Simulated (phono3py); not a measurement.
# Lattice thermal conductivity of BAs from first principles

BAs in the cubic space group F4̄3m, with a = 4.784 Å. r²SCAN force constants from the unnamed code, conductivity by phono3py; third-order terms from a 3 × 3 × 3 supercell, between atoms up to 4.1 Å apart, 23 × 23 × 23 phonon wavevectors.

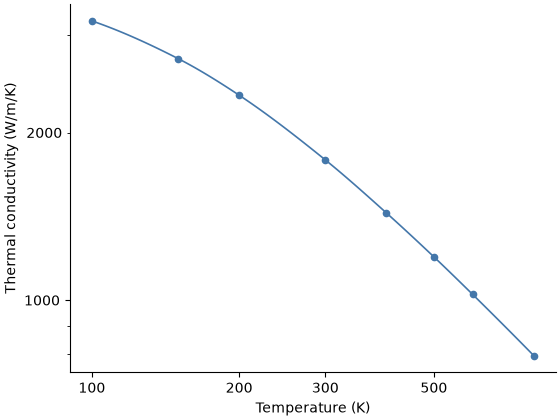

At 300 K the lattice conducts 1800 W/m/K. From 300 K up the conductivity falls as T to the power −0.83, near but not exactly 1/T. Three-phonon scattering and scattering by natural isotopes are included in the relaxation-time approximation, which counts normal processes as resistive and so tends to lie low. Four-phonon processes, which would lower the values (in BAs by a third or more), aren't included, nor are surfaces and defects, which limit real samples at low temperature.

Unless a measurement is named, the values are calculated.

The run (phono3py, three-phonon scattering from given force constants, r2SCAN, BAs, 2 atoms in the unit cell, supercell 6×6×6, third-order supercell 3×3×3, dense mesh 23×23×23) took 81 s on 8 threads of Arm Neoverse V1, shared host. The earlier runs whose files it reads are not counted.
